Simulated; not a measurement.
## Single-point calculation of Si8N

System: Si8N (slab, 18 atoms in the cell).
Method: DFT PBE, scalar-relativistic, plane waves, PAW, PAW set soft_1, no spin polarisation.

The structure derives from an entry of the Crystallography Open Database. Figures and captions count atoms from 1; the log counts them from 0 in places.

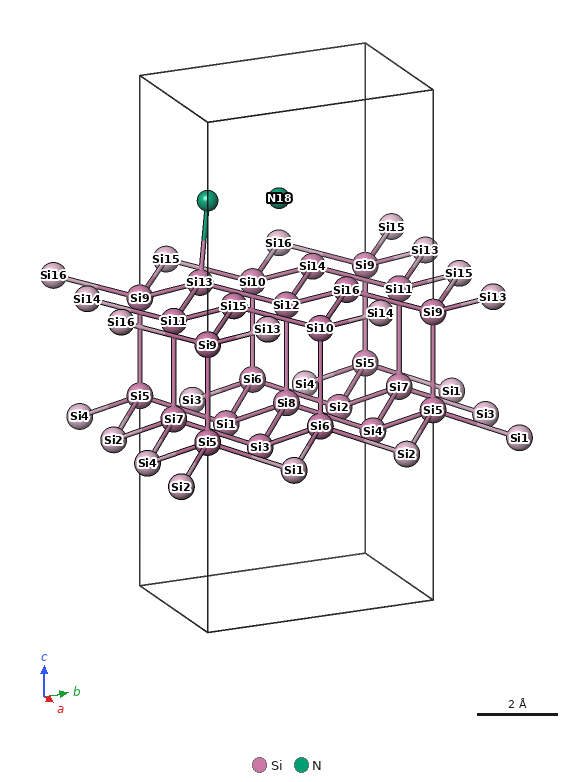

The input geometry (ball-and-stick view of the cell of the calculation, with the vacuum cut short, seen slightly off an axis; neighbours outside the cell are drawn fainter; atoms are numbered from 1 in the order of the input).

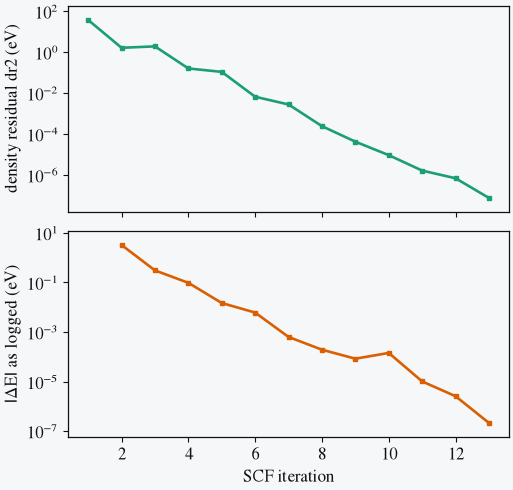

Convergence of the self-consistent field: density residual dr2 and size of the energy change against the SCF iteration. The residual falls almost steadily, with no more than small rises.

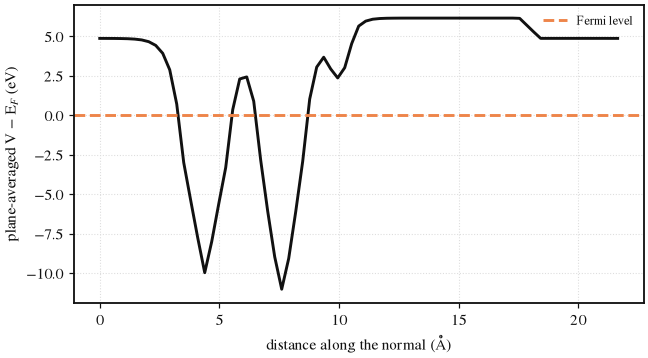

Plane average of the electrostatic potential energy of an electron across the cell, from the Fermi level. The vacuum level lies 6.15 eV above the Fermi level on the upper side and 4.87 eV on the lower.

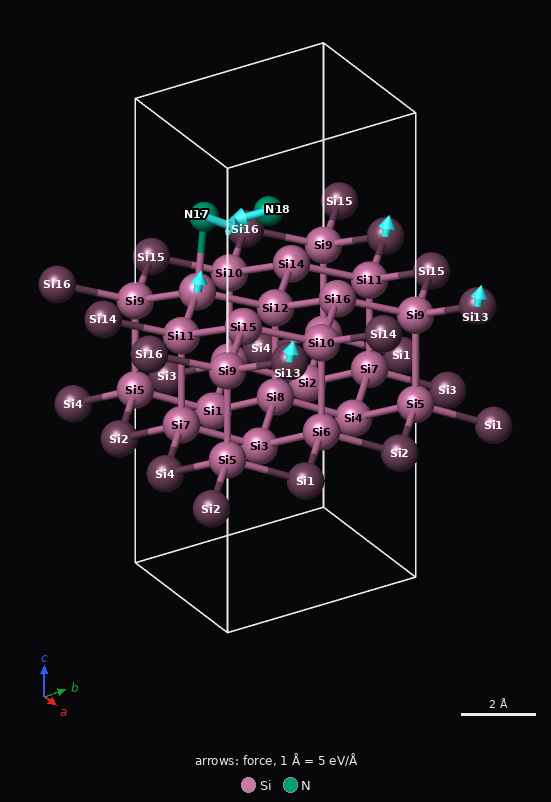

Forces on the atoms as teal arrows (ball-and-stick view of the cell of the calculation, with the vacuum cut short, seen slightly off an axis; neighbours outside the cell are drawn fainter; atoms are numbered from 1 in the order of the input); the smallest are left out. The largest act on N17 (6.42 eV/Å); N18 (6.05 eV/Å); Si13 (2.99 eV/Å). The geometry is not a stationary point of this energy.

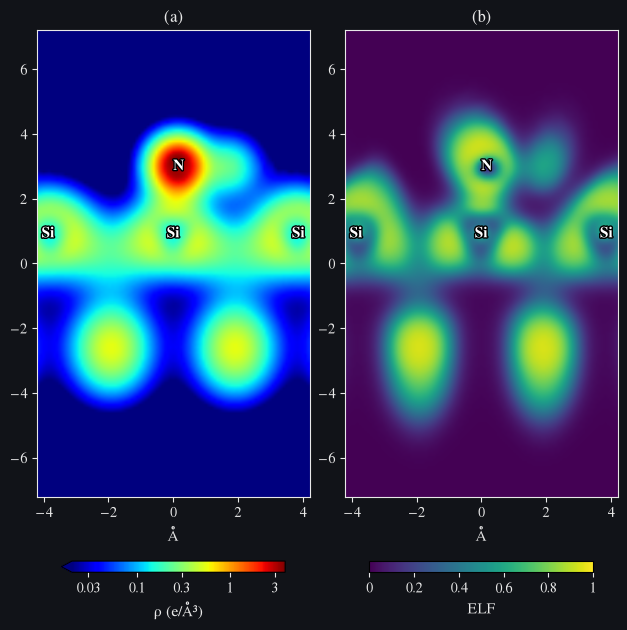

(a) valence pseudo-density; (b) ELF on the (100) plane of the calculation cell, a cut from vacuum to vacuum. Atoms in the plane: Si and N. The density dies away to nearly zero in the vacuum. Core electrons are frozen (PAW), so the fields are smoothed inside the atomic spheres.

These pictures come from the run below.

## Input
```yaml
crystal:
  lattice:
    - [7.7350711338, 0.0, 0.0]
    - [-3.8675355669, 6.698768102, 0.0]
    - [0.0, 0.0, 21.9372966526]
  atoms:
    - { symbol: Si, position: [0.1666666667, 0.3333333333, 0.1823378725] }
    - { symbol: Si, position: [0.1666666667, 0.8333333333, 0.1823378725] }
    - { symbol: Si, position: [0.6666666667, 0.3333333333, 0.1823378725] }
    - { symbol: Si, position: [0.6666666667, 0.8333333333, 0.1823378725] }
    - { symbol: Si, position: [0.0, 0.0, 0.2183248678] }
    - { symbol: Si, position: [0.0, 0.5, 0.2183248678] }
    - { symbol: Si, position: [0.5, 0.0, 0.2183248678] }
    - { symbol: Si, position: [0.5, 0.5, 0.2183248678] }
    - { symbol: Si, position: [0.0, 0.0, 0.3321460394] }
    - { symbol: Si, position: [0.0, 0.5, 0.3321460394] }
    - { symbol: Si, position: [0.5, 0.0, 0.3321460394] }
    - { symbol: Si, position: [0.5, 0.5, 0.3321460394] }
    - { symbol: Si, position: [0.3333333333, 0.1666666667, 0.3618174463] }
    - { symbol: Si, position: [0.3333333333, 0.6666666667, 0.3618174463] }
    - { symbol: Si, position: [0.8333333333, 0.1666666667, 0.3618174463] }
    - { symbol: Si, position: [0.8333333333, 0.6666666667, 0.3618174463] }
    - { symbol: "N", position: [0.3478107229, 0.1956214457, 0.45663314] }
    - { symbol: "N", position: [0.4855226105, 0.4710452209, 0.45663314] }
basis:
  ecutwfc: 420
kpoints:
  mp_grid: { grid: [6, 6, 1] }
hamiltonian:
  xc: pbe
  pseudopotentials: { kind: paw, paw: { folder: soft_1 } }
scf:
  occupations: { method: gaussian, width: 0.05 }
output:
  forces: true
  eigenvalues: true
  write_density: true
  write_potential: true
  elf: true
  volumetric_format: npy
efield:
  axis: 3
  dipole_correction: true
  ramp_width: 0.04
```

Command:
```bash
dft run input.yaml --threads 1 --pin off --max-ram 3072MiB --backend cpu --events-out ev --progress --plain --runs-dir out
```

## Output
```
Engine: dft, x86_64-unknown-linux-gnu
Pseudopotentials: kind: paw
Pseudopotential: Si, paw, valence charge 4, recommended cutoff 420 eV (normal), [file]
Pseudopotential: N, paw, valence charge 5, recommended cutoff 420 eV (normal), [file]
Functional definition: PBE
  parameter kappa = 0.804
  parameter beta = 0.06672455060314922
  exchange = pbe_x(kappa = kappa, mu = beta*pi^2/3)
  correlation = pbe_c(beta = beta)
Crystal: 18 atoms, lattice volume = 1136.691 Å³
Basis set: ecut = 420 eV, 22183 PW (Γ), exchange–correlation on 108×108×300 points (8 copies of the dense FFT grid, shifted against one another)
Bands: 55, of which v1, the nominal top of the filled ones, is band 37 counted from 1 (36 counted from 0)
Symmetry: 2 space group operations
Space group: Cm (ITA 8), of the structure as read, at distance tolerance 1.0e-4 Å
k-points: 13 of 36 (time reversal used)
Non-local potential: Si, projectors of the file, l = 0: 2, l = 1: 2, l = 2: 1
Non-local potential: N, projectors of the file, l = 0: 2, l = 1: 2, l = 2: 1
PAW form: soft (Blöchl's): semilocal exchange-correlation on the pseudo side does not see the compensation charge
PAW one-centre angular grid: Si, 110 points (default); XC on 64 Gauss nodes
PAW one-centre angular grid: N, 110 points (default); XC on 64 Gauss nodes
Initial density: superposition of atomic densities (neutral atoms: chi_scale 0, normalization atom)
Initial wavefunctions: pseudopotential atomic-orbital guess
Functional: x = pbe(κ = 0.804, μ = 0.2195149727645171), c = pbe(β = 0.06672455060314922)
SCF iter   1: F=—  HF=-10929.297626 eV  |F-HF|=—  |Δ(HF+E_count)|=         —  Δρ=3.70e-2  dr2=3.76e1  ethr=3.10e-3  p=0.000 e·Å  D=9.04e-8 V/Å  ΔV_dip=-0.00 eV  dr2_dipole=8.40e0  V_vac-E_F(+/−)=6.42/6.42 eV  ⟨swp⟩=9.9  Hψ=4463  notcnv=0  defer=21
efield: sawtooth ramp at fractional position 0.7995 (placed from the atoms, in the widest stretch of the axis that holds none; the zero of the levels goes with the place), width 0.0400; the density the first Hamiltonian is built on has a dipole p = 0.000 e·Å; the dipole correction subtracts the counter field D = 9.04e-8 V/Å, which shifts the + side's vacuum level by -0.00 eV against the − side's; the planar-averaged density in the ramp window peaks in size at 5.1e-7 e/Å³
preconditioner: auto → LDOS  [metal: Δε(μ)=0.028 eV  Ē_g=7.199 eV  σ=0.050 eV  W_gap=0.29  n_scr=108 (ndim 8)  ℏωp=9.3 eV  f_vac=0.578  D(μ)=12.56/eV (n_scr^D=50)  β→1.0]
SCF iter   2: F=—  HF=-10926.042431 eV  |F-HF|=—  |Δ(HF+E_count)|=    3.26e0  Δρ=1.13e-2  dr2=1.64e0  ethr=3.10e-3  p=-0.306 e·Å  D=-4.87e-2 V/Å  ΔV_dip=1.07 eV  dr2_dipole=4.54e-2  V_vac-E_F(+/−)=6.32/5.26 eV  ⟨swp⟩=3.1  Hψ=1466  notcnv=0  defer=152
SCF iter   3: F=—  HF=-10926.348464 eV  |F-HF|=—  |Δ(HF+E_count)|=   3.06e-1  Δρ=8.34e-3  dr2=1.92e0  ethr=2.22e-3  p=-0.299 e·Å  D=-4.77e-2 V/Å  ΔV_dip=1.05 eV  dr2_dipole=2.06e-1  V_vac-E_F(+/−)=6.22/5.18 eV  ⟨swp⟩=3.0  Hψ=1159  notcnv=0  defer=152
SCF iter   4: F=—  HF=-10926.251805 eV  |F-HF|=—  |Δ(HF+E_count)|=   9.67e-2  Δρ=2.77e-3  dr2=1.60e-1  ethr=2.22e-3  p=-0.305 e·Å  D=-4.85e-2 V/Å  ΔV_dip=1.06 eV  dr2_dipole=1.67e-2  V_vac-E_F(+/−)=6.19/5.13 eV  ⟨swp⟩=2.0  Hψ=805  notcnv=0  defer=152
SCF iter   5: F=—  HF=-10926.266586 eV  |F-HF|=—  |Δ(HF+E_count)|=   1.48e-2  Δρ=2.49e-3  dr2=1.09e-1  ethr=2.16e-4  p=-0.334 e·Å  D=-5.32e-2 V/Å  ΔV_dip=1.17 eV  dr2_dipole=1.06e-2  V_vac-E_F(+/−)=6.17/5.00 eV  ⟨swp⟩=2.2  Hψ=1177  notcnv=0  defer=159
SCF iter   6: F=—  HF=-10926.260509 eV  |F-HF|=—  |Δ(HF+E_count)|=   6.08e-3  Δρ=7.07e-4  dr2=6.63e-3  ethr=1.47e-4  p=-0.352 e·Å  D=-5.60e-2 V/Å  ΔV_dip=1.23 eV  dr2_dipole=7.28e-6  V_vac-E_F(+/−)=6.16/4.93 eV  ⟨swp⟩=2.0  Hψ=720  notcnv=0  defer=159
SCF iter   7: F=—  HF=-10926.261140 eV  |F-HF|=—  |Δ(HF+E_count)|=   6.30e-4  Δρ=3.05e-4  dr2=2.78e-3  ethr=8.96e-6  p=-0.360 e·Å  D=-5.73e-2 V/Å  ΔV_dip=1.26 eV  dr2_dipole=2.47e-4  V_vac-E_F(+/−)=6.15/4.89 eV  ⟨swp⟩=2.5  Hψ=1023  notcnv=0  defer=159
SCF iter   8: F=—  HF=-10926.261333 eV  |F-HF|=—  |Δ(HF+E_count)|=   1.93e-4  Δρ=8.97e-5  dr2=2.42e-4  ethr=3.76e-6  p=-0.365 e·Å  D=-5.80e-2 V/Å  ΔV_dip=1.27 eV  dr2_dipole=1.44e-6  V_vac-E_F(+/−)=6.15/4.88 eV  ⟨swp⟩=1.0  Hψ=556  notcnv=0  defer=159
SCF iter   9: F=—  HF=-10926.261417 eV  |F-HF|=—  |Δ(HF+E_count)|=   8.37e-5  Δρ=3.72e-5  dr2=4.22e-5  ethr=3.26e-7  p=-0.367 e·Å  D=-5.84e-2 V/Å  ΔV_dip=1.28 eV  dr2_dipole=4.84e-8  V_vac-E_F(+/−)=6.15/4.87 eV  ⟨swp⟩=2.5  Hψ=1019  notcnv=0  defer=159
SCF iter  10: F=—  HF=-10926.261274 eV  |F-HF|=—  |Δ(HF+E_count)|=   1.43e-4  Δρ=1.74e-5  dr2=9.27e-6  ethr=5.70e-8  p=-0.368 e·Å  D=-5.85e-2 V/Å  ΔV_dip=1.28 eV  dr2_dipole=5.78e-9  V_vac-E_F(+/−)=6.15/4.87 eV  ⟨swp⟩=1.6  Hψ=900  notcnv=0  defer=159
SCF iter  11: F=—  HF=-10926.261284 eV  |F-HF|=—  |Δ(HF+E_count)|=   1.01e-5  Δρ=7.87e-6  dr2=1.63e-6  ethr=1.25e-8  p=-0.368 e·Å  D=-5.86e-2 V/Å  ΔV_dip=1.28 eV  dr2_dipole=8.37e-8  V_vac-E_F(+/−)=6.15/4.87 eV  ⟨swp⟩=2.5  Hψ=884  notcnv=0  defer=159
SCF iter  12: F=—  HF=-10926.261286 eV  |F-HF|=—  |Δ(HF+E_count)|=   2.56e-6  Δρ=4.75e-6  dr2=6.88e-7  ethr=2.20e-9  p=-0.368 e·Å  D=-5.86e-2 V/Å  ΔV_dip=1.28 eV  dr2_dipole=8.51e-11  V_vac-E_F(+/−)=6.15/4.87 eV  ⟨swp⟩=2.4  Hψ=939  notcnv=0  defer=159
SCF iter  13: F=-10926.261287 eV  HF=-10926.261287 eV  |F-HF|=1.94e-7  |Δ(HF+E_count)|=   2.13e-7  Δρ=1.82e-6  dr2=7.50e-8  ethr=1.35e-10  p=-0.368 e·Å  D=-5.85e-2 V/Å  ΔV_dip=1.28 eV  dr2_dipole=9.51e-10  V_vac-E_F(+/−)=6.15/4.87 eV  ⟨swp⟩=26.3  Hψ=8607  notcnv=0
SCF 1 converged in 13 iterations: F = -10926.261287 eV  dr2 = 7.50e-8
  greatest PAW one-centre occupation: 0.847 electrons in one spin orbital (limit 2), on the N atom at site 17 (counted from 0), in its partial waves of l = 0
WARN: The output density's exchange-correlation potential varies sharply where the density is thin. Do not read a vacuum level from v_tot or v_xc, or from such a field of the output density. On a cell that repeats whose density bears no net charge and no dipole along the vacuum's axis use v_es (v_loc + v_h of the components); under efield.dipole_correction with no amplitude use v_es + v_field, which holds any external_charges[].barrier, or the levels of the report's work_function block, which leave it out; under a non-zero efield.amplitude the vacuum is tilted and has no level; on a cell that repeats and bears such a dipole with no correction it is tilted too, and efield.dipole_correction with no amplitude gives each side of its ramp a level where efield: is served; in a cell that repeats whose density bears a net charge (total_charge, or a fill off its count) it is curved and has none; of a slab under crystal.periodic whose density bears no net charge use v_es, which has a level on each side, short of where the two are joined; of another it falls or rises all the way out and has none; of a slab beside external_charges read slab_vacuum_level instead, which it has where they leave it neutral. The grid or the basis barely resolves most such structure, and the values can differ between equally converged runs; as a rule a tighter scf.convergence.dr2_threshold does not remove it. Where the density itself ripples (under the LDA too) a higher basis.ecutwfc lessens it. The files hold the spikes' plane waves up to the density's cutoff. Files: v_tot_of_output_density and the like, and their columns of v_z.tsv (output.write_potential); v_xc_of_output_density and the like, and their columns of v_comp_z.tsv (output.write_potential_components). Measured: with its Gaussian average of σ = 0.25 Å subtracted twice, the exchange-correlation potential is over 0.1 eV at 148 of the grid points where the equally averaged density (valence and model cores) is under 1e-3 e/Å³, and 0.222 eV at the most among them, at an averaged density of 9.8e-4 e/Å³. The input density's (outcome.potential() and, of a run that writes arrays, v_tot and v_xc) is over 0.1 eV, so measured, at 737 points of its own thin density, 0.224 eV at the most. See output.write_potential in the manual, Limitations
SCF converged after 13 iterations
Free energy (F): -10926.261287 eV
Harris-Foulkes:  -10926.261287 eV  (|F-HF|=1.94e-7)
Internal energy: -10926.245759 eV  (E = F + TS)
E sigma→0 (E₀):  -10926.253523 eV
Entropy (-TS):   -0.015527 eV (-0.863 meV/atom)
Fermi energy:    -2.048947 eV
Dipole field:    D = -0.058563 V/Å  (p = -0.367878 e·Å, saw-weighted, corrected)
Work function:   Φ+ = 6.1533 eV   Φ− = 4.8686 eV
Levels:          The Fermi level and band energies are counted from a zero that moves with the ramp; work functions are not
--- Per-component energies (eV) ---
  E_band       = -512.332429
  E_kinetic    = 856.169258
  E_local      = -16684.989171  (includes V_loc(G=0)·N_el)
  E_nonlocal   = 436.225434
  E_hartree    = 7912.736030
  E_xc         = -1001.307866
  E_vxc        = -885.665528  (∫ρ·V_xc dr)
  E_paw        = -8433.087575  (= ΣΔE_a)
  E_vpaw       = -57.563648  (= ΣTr[D̂ρ^β])
  E_aug_tail   = 0.002047  (compensation charges beyond the density's cutoff)
  E_efield     = 0.010772  (sawtooth field / dipole correction)
  E_vefield    = -1.984634  (∫n·V_field dr)
  E_ewald      = 5987.995311
  E_smearing   = -0.015527  (= −TS)
  E_closure    = -0.000000  (closes the sum)
  Σ components = -10926.261287   (vs F -10926.261287, Δ=0.00e0)
--- Forces (eV/Å), atoms counted from 1 ---
  atom   1  Si    -0.01602886    -0.00198558     0.63061387
  atom   2  Si     0.00000000    -0.01575530     0.57549183
  atom   3  Si     0.01602886    -0.00198558     0.63061387
  atom   4  Si     0.00000000     0.01192301     0.62724948
  atom   5  Si    -0.08366758    -0.07395739    -0.41516128
  atom   6  Si     0.00000000     0.01482345    -0.42655007
  atom   7  Si     0.08366758    -0.07395739    -0.41516128
  atom   8  Si     0.00000000     0.13701975    -0.65426747
  atom   9  Si    -0.30702597    -0.12425893    -0.22097089
  atom  10  Si     0.00000000    -0.03054634    -0.03479484
  atom  11  Si     0.30702597    -0.12425893    -0.22097089
  atom  12  Si     0.00000000     0.26183828     0.27605112
  atom  13  Si     0.00000000     0.54459341     2.94235330
  atom  14  Si     0.27487296    -0.21472375     0.13421511
  atom  15  Si     0.00000000    -0.02518747     0.04163563
  atom  16  Si    -0.27487296    -0.21472375     0.13421511
  atom  17  N      0.00000000     5.88795968    -2.54836446
  atom  18  N      0.00000000    -5.95690440    -1.05620541
  max |Σ_I F_I| component: 8.72e-5 eV/Å
--- Band table (eV; the first three rows and the last of 13) ---
  k-point 0: bands = ["-16.3596", "-13.2527", "-13.0679", "-12.1105", "-11.1293", "-11.0740", "-11.0488", "-10.1735", "-10.1495", "-10.0973", "-8.9349", "-8.9235", "-8.8391", "-8.5330", "-8.5314", "-8.5111", "-7.0227", "-5.1956", "-4.9676", "-4.8069", "-4.6712", "-4.5791", "-4.5185", "-4.4046", "-4.1313", "-3.8885", "-3.6341", "-3.5602", "-3.5305", "-3.3371", "-3.0954", "-3.0465", "-2.9541", "-2.9509", "-2.3843", "-2.2972", "-2.2591", "-2.1053", "-1.6989", "-1.3052", "-1.0413", "-0.9450", "-0.7402", "-0.7115", "-0.5271", "-0.1270", "0.0162", "0.0761", "0.1257", "0.5080", "0.6131", "0.6702", "0.9168", "1.1589", "1.1685"]
  k-point 1: bands = ["-16.3588", "-13.2149", "-13.0328", "-12.0274", "-11.4087", "-11.1808", "-11.1192", "-10.3307", "-10.1540", "-10.1060", "-8.9384", "-8.8765", "-8.7179", "-8.3241", "-8.2997", "-7.8930", "-6.9840", "-5.2919", "-5.0527", "-5.0278", "-4.9003", "-4.6701", "-4.5631", "-4.5086", "-4.1912", "-4.0988", "-3.9443", "-3.8342", "-3.5963", "-3.4734", "-3.2450", "-3.2164", "-2.8670", "-2.7991", "-2.7500", "-2.4177", "-2.3129", "-1.9637", "-1.7191", "-1.4547", "-1.0866", "-0.7831", "-0.6349", "-0.2300", "-0.1995", "0.1131", "0.2223", "0.4980", "0.6283", "0.7544", "0.8252", "0.8539", "0.9843", "1.3075", "1.3938"]
  k-point 2: bands = ["-16.3572", "-13.1755", "-12.8515", "-11.9841", "-11.7829", "-11.2678", "-11.2080", "-10.8724", "-10.1498", "-10.1031", "-8.8157", "-8.7607", "-7.9617", "-7.9450", "-7.9090", "-6.9278", "-6.8706", "-5.5855", "-5.5071", "-5.3915", "-5.0835", "-4.9570", "-4.8814", "-4.7716", "-4.7098", "-4.4050", "-4.3286", "-4.2781", "-3.7868", "-3.7835", "-3.5067", "-3.2828", "-2.9789", "-2.7291", "-2.6105", "-2.4350", "-2.1642", "-1.8515", "-1.8184", "-1.5595", "-1.2346", "-0.9302", "-0.3985", "0.1766", "0.3410", "0.5759", "0.8109", "0.9334", "1.1024", "1.1369", "1.2273", "1.4571", "1.8489", "1.8626", "1.9779"]
  k-point 12: bands = ["-16.3574", "-13.1084", "-12.6963", "-12.2253", "-11.7904", "-11.5601", "-11.1021", "-10.7248", "-10.6551", "-9.6561", "-9.1503", "-8.4355", "-8.0717", "-7.5312", "-7.0599", "-7.0032", "-6.3944", "-6.0539", "-5.5627", "-5.4576", "-5.3804", "-5.2350", "-5.1022", "-4.9545", "-4.7597", "-4.4989", "-4.4130", "-4.3252", "-4.0654", "-3.9316", "-3.6602", "-3.5543", "-3.2024", "-2.7381", "-2.5789", "-2.4121", "-2.0795", "-1.8096", "-1.7461", "-1.5367", "-1.3170", "-0.8936", "0.0140", "0.4025", "0.8169", "0.8799", "1.0634", "1.1327", "1.3136", "1.4273", "1.6370", "1.8501", "1.9767", "2.1047", "2.2466"]
```

## Summary

- outcome: converged
- electrons treated: 74
- free energy: −10926.2613 eV
- work function, top face: 6.15 eV
- work function, bottom face: 4.87 eV
- Fermi energy: −2.049 eV
- gap on the k-point mesh: none (metallic)
- work function (upper face): 6.15 eV
- largest force (length of the vector): 6.416 eV/Å
- hardware: 1 thread of Intel Xeon (Granite Rapids), 32 GiB of memory available, shared host
- wall time: 54 s
- peak memory: 1.2 GiB

Warnings of the run: the exchange-correlation potential is rough where the density is thin.
